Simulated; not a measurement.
# Infrared lines of KF

KF, cubic, space group Pm3̄m (No. 221); a = 3.081 Å. The modes were computed with LDA by linear response. Each line is drawn with a width of 6 cm⁻¹, chosen for the plot; the lines are those of transverse modes, and the longitudinal ones of polar modes lie higher.

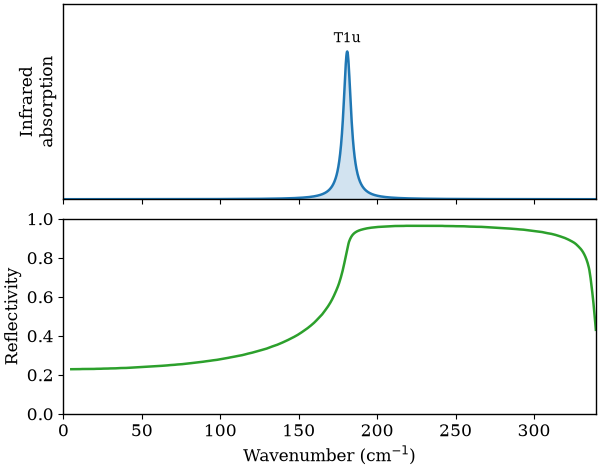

With two atoms in the primitive cell there are 3 optical modes. The two transverse ones lie at 180.9 cm⁻¹; the longitudinal one is lifted by its electric field. No mode appears in both spectra, as must be in a crystal with inversion symmetry. The vibrations raise the dielectric constant from 2.31 (electrons alone) to 8.04. By the Lyddane–Sachs–Teller relation the longitudinal partner of the single infrared mode then lies at 337 cm⁻¹. More than 80 % of the light is reflected from about 180 to 335 cm⁻¹: the reststrahlen band. The reflectivity treats each mode as an oscillator whose damping is assumed to be 2 % of its frequency.

This is not the usual form of KF, which has the space group Fm3̄m.

Measured cost: 46 s on 2 threads of Intel Xeon Platinum 8488C (Sapphire Rapids), shared host (DFPT phonons and Raman tensors, LDA, KF, 2 atoms, k-mesh 8×8×8, cutoff 1142.9 eV).
